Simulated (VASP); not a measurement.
# How SCF threshold and k-mesh change a VASP run on CdS (Greenockite), part 3 of 3

A convergence test on CdS (Greenockite): the SCF threshold and k-mesh. The atoms are off their equilibrium sites, so that forces can be compared too. The series runs use PBE. The atoms of the start are displaced at random from the sites of a P6_3mc cell.

VASP 6.6.1; PBE; plane waves and PAW (Cd, S).

Still holding for the runs below: Spin-orbit coupling is off here; it would split degenerate levels.

So far. Step 13 (K-mesh: 7 7 4): Against the run before the energy moves by -2.12 meV an atom and the pressure by -0.02 GPa, after 14 cycles in 39 s.

The database entry behind the starting cell differs from later determinations by our own check (about 0.35 % long), so it need not match the best structure at ambient conditions.

## (14) K-mesh: 9 9 5 (continued)

Parts of OUTCAR (step 14):

```text
  Total        1.1890764      1.0557604      1.7113352      0.5903535      0.1067032      0.2760530
  in kB       18.9595043     16.8338163     27.2867799      9.4130277      1.7013534      4.4015911
  external PRESSURE =      21.0267002 kB  Pullay stress =       0.0000000 kB

 POSITION                                       TOTAL-FORCE (eV/Angst)
 -----------------------------------------------------------------------------------
     -0.06241      2.40138      6.72501         0.418386      0.096367      0.015124
      2.07684      1.18780      3.38459        -0.073082      0.030604     -0.217583
     -0.01533      2.39314      2.51137         0.096573     -0.022505      0.155114
      2.09220      1.21175      5.89564        -0.441876     -0.104466      0.047344
 -----------------------------------------------------------------------------------
    total drift:                               -0.000070      0.000327     -0.000648

  FREE ENERGIE OF THE ION-ELECTRON SYSTEM (eV)
  ---------------------------------------------------
  free  energy   TOTEN  =       -12.2400354214 eV

  energy  without entropy=      -12.2400353207  energy(sigma->0) =      -12.24003537

[... 1 part as in an earlier step ...]

[... 2 further parts left out ...]
[key lines of the parts left out:]
E-fermi :   1.8489
```

Against the run before the energy moves by -0.18 meV an atom while the pressure stays within 0.01 GPa, after 14 cycles in 71 s.

## (15) K-mesh: 11 11 6

INCAR reads:

```
SYSTEM = CdS
PREC = Accurate
ENCUT = 400
EDIFF = 1E-06
NELM = 100
ISMEAR = -1
SIGMA = 0.05
LREAL = .FALSE.
ALGO = Normal
GGA = PE
NBANDS = 24
LORBIT = 11
LWAVE = .FALSE.
LCHARG = .FALSE.
KPAR = 4
ISIF = 2
```

POSCAR reads:

```
CdS
1.0
    4.1500000000      0.0000000000      0.0000000000
   -2.0750000000      3.5940054257      0.0000000000
    0.0000000000      0.0000000000      6.7370000000
Cd S
2 2
Direct
    0.3190440000      0.6681630000     -0.0017800000
    0.6656900000      0.3304950000      0.5023890000
    0.3292410000      0.6658690000      0.3727730000
    0.6727230000      0.3371580000      0.8751140000
```

KPOINTS reads:

```
Automatic mesh
0
Gamma
11 11 6
0 0 0
```

The projector-augmented-wave data sets are Cd and S (PBE family, release 64).

Started as:

```sh
mpirun -np 4 vasp_std
```

The log of the run:

```text
[... set-up lines as in an earlier step ...]
 entering main loop
       N       E                     dE             d eps       ncg     rms          rms(c)
DAV:   1     0.211845234563E+03    0.21185E+03   -0.15466E+04 17528   0.112E+03
DAV:   2    -0.295520363037E+01   -0.21480E+03   -0.20962E+03 20376   0.308E+02
DAV:   3    -0.132392500216E+02   -0.10284E+02   -0.10254E+02 21440   0.696E+01
DAV:   4    -0.133343873283E+02   -0.95137E-01   -0.95103E-01 20720   0.650E+00
[...]
DAV:  12    -0.122402119418E+02   -0.67780E-04   -0.13718E-04 19168   0.552E-02    0.293E-02
DAV:  13    -0.122402161126E+02   -0.41708E-05   -0.15145E-05 22368   0.319E-02    0.759E-03
DAV:  14    -0.122402169113E+02   -0.79873E-06   -0.28082E-06 15888   0.170E-02
   1 F= -.12240217E+02 E0= -.12240217E+02  d E =-.711839E-07
```

It took 2.1 min on 4 MPI ranks of Intel Xeon Platinum 8375C at 2.90GHz (Ice Lake), shared host; peak memory 2.3 GiB; 8.3 min of CPU time.

OUTCAR, selected parts (step 15):

```text
  Total        1.1889222      1.0556192      1.7118239      0.5903723      0.1067071      0.2760896
  in kB       18.9570444     16.8315642     27.2945722      9.4133270      1.7014163      4.4021749
  external PRESSURE =      21.0277269 kB  Pullay stress =       0.0000000 kB

 POSITION                                       TOTAL-FORCE (eV/Angst)
 -----------------------------------------------------------------------------------
     -0.06241      2.40138      6.72501         0.418401      0.096367      0.015093
      2.07684      1.18780      3.38459        -0.073086      0.030606     -0.217612
     -0.01533      2.39314      2.51137         0.096574     -0.022507      0.155145
      2.09220      1.21175      5.89564        -0.441889     -0.104465      0.047374
 -----------------------------------------------------------------------------------
    total drift:                               -0.000074      0.000326     -0.000652

  FREE ENERGIE OF THE ION-ELECTRON SYSTEM (eV)
  ---------------------------------------------------
  free  energy   TOTEN  =       -12.2402169113 eV

  energy  without entropy=      -12.2402168401  energy(sigma->0) =      -12.24021688

[... 1 part as in an earlier step ...]

[... 2 further parts left out ...]
[key lines of the parts left out:]
E-fermi :   1.8603
```

Against the run before the energy moves by -0.05 meV an atom while the pressure stays within 0.01 GPa, after 14 cycles in 2.1 min.

## (16) The k-mesh series as a table

This step: convergence of PBE results with the mesh; plane waves and PAW (VASP 6.6.1).

Derived from the runs above.

Differences are taken from the run with 11 11 6. Results of the series, by row:

```tsv
setting	status	energy less the reference (meV/atom)	pressure (GPa)	largest force difference (meV/Å)	gap (eV)	SCF cycles	wall time (s)
2 2 1	converged	190	2.907	160.6	1.109	14	3.2
3 3 2	converged	39.38	2.432	51.71	1.167	14	5.8
4 4 3	converged	8.347	2.184	12.38	1.182	14	14.4
5 5 3	converged	2.338	2.121	3.209	1.186	14	17.8
7 7 4	converged	0.2222	2.102	0.283	1.188	14	39
9 9 5	converged	0.04538	2.103	0.031	1.188	14	71
11 11 6	converged	0	2.103	0	1.188	14	126
```

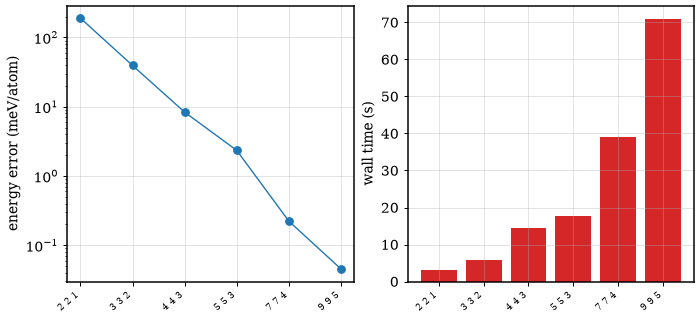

The energy error in size, against the reference run (errors under 0.01 are drawn at 0.01), and the wall time by setting.

## (17) Outcome

```json
{
  "SCF threshold from which the energy stays within 10 meV/atom of the reference": "EDIFF = 0.01",
  "SCF threshold from which the energy stays within 1 meV/atom of the reference": "EDIFF = 0.01",
  "SCF threshold from which the pressure stays within 0.2 GPa of the reference": "EDIFF = 0.001",
  "spread of the pressure over the SCF threshold": "0.590 GPa",
  "spread of the energy over the SCF threshold": "0.113 meV/atom",
  "k-mesh from which the energy stays within 10 meV/atom of the reference": "4 4 3",
  "k-mesh from which the energy stays within 1 meV/atom of the reference": "7 7 4",
  "k-mesh from which the pressure stays within 0.2 GPa of the reference": "4 4 3",
  "spread of the pressure over the k-mesh": "0.805 GPa",
  "spread of the energy over the k-mesh": "190 meV/atom"
}
```

From EDIFF = 0.01 on, the energy stays within 1 meV an atom of the reference, at 47 % of its time. The pressure holds within 0.2 GPa from EDIFF = 0.001 on. The loosest stop saves 11 of 20 cycles and costs +0.1 meV an atom, +0.56 GPa, 2.0 meV/Å in forces. From 7 7 4 on, the energy stays within 1 meV an atom of the reference, at 31 % of its time. The pressure holds within 0.2 GPa from 4 4 3 on. Differences are taken from the run with 11 11 6, which is itself not the exact limit. The runs at 2 2 1; 3 3 2 are over 30 meV an atom or 2 GPa off and describe the material poorly.

[Lines on the potential files, build, host, timing and source positions are cut from VASP's logs without a mark.]

[Logs are printed without paths, hosts, clocks, repeated set-up lines and the standing remarks that a program may print on its own settings, such as how far it seeks lower states.]

[Hosts, paths, dates, database ids (printed as entryN), source tags and the programs' standing remarks are cut or masked in the printed files.]

[A measured line is paired with the nearest computed mode of its activity, which favours agreement.]

[In band tables of VASP the shares of atoms and orbitals are scaled to a sum of 1 inside the atoms' spheres.]
